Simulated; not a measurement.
# Magnetic order of RbFeF₃ against temperature

RbFeF₃, cubic, space group Pm3̄m (No. 221), with a = 4.221 Å. Exchange couplings were computed with PBEsol+U (a plane-wave cutoff of 420 eV and 3 × 6 × 6 k-points for the magnetic cell of 10 atoms), with U = 4.5 eV on Fe d, in the antiferromagnetic state. A classical Heisenberg model with these couplings (pairs out to 6.0 Å, 768 spins in a periodic cell) was then sampled by Monte Carlo. The order parameter is 1 when all spins follow the pattern of the state that the couplings come from.

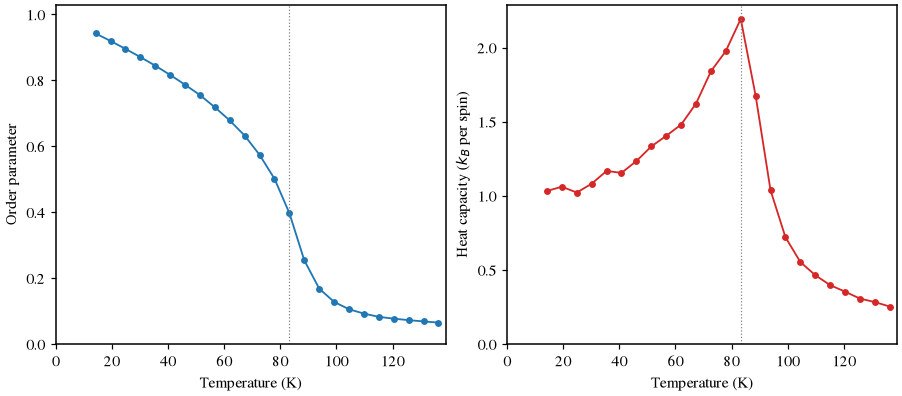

## Questions

1. At what temperature does the order melt in this model?
2. Mean-field theory with the same couplings gives 119 K. How far is that from the simulation, and why?

## Answers

1. The heat capacity is highest at 83 K, and the order parameter falls through one half at 78 K.
2. It lies 42 % above the peak. Mean-field theory leaves out fluctuations; the small cell also moves the peak down by a few per cent.

The heat capacity tends to about 1 k_B per spin at low temperature, as it must for classical spins; real, quantum spins freeze out and it goes to zero. In experiment too, the crystal is an antiferromagnet. The cell is a computed one from the Materials Project, not a measured one.

Run time: 5.1 min on 4 threads of Arm Neoverse V1, shared host (SCF, exchange couplings and bands, from a saved state, PBEsol+U, spin-polarised, RbFeF3, 10 atoms, k-mesh 3×6×6, cutoff 420 eV). The earlier runs whose files it reads are not counted.
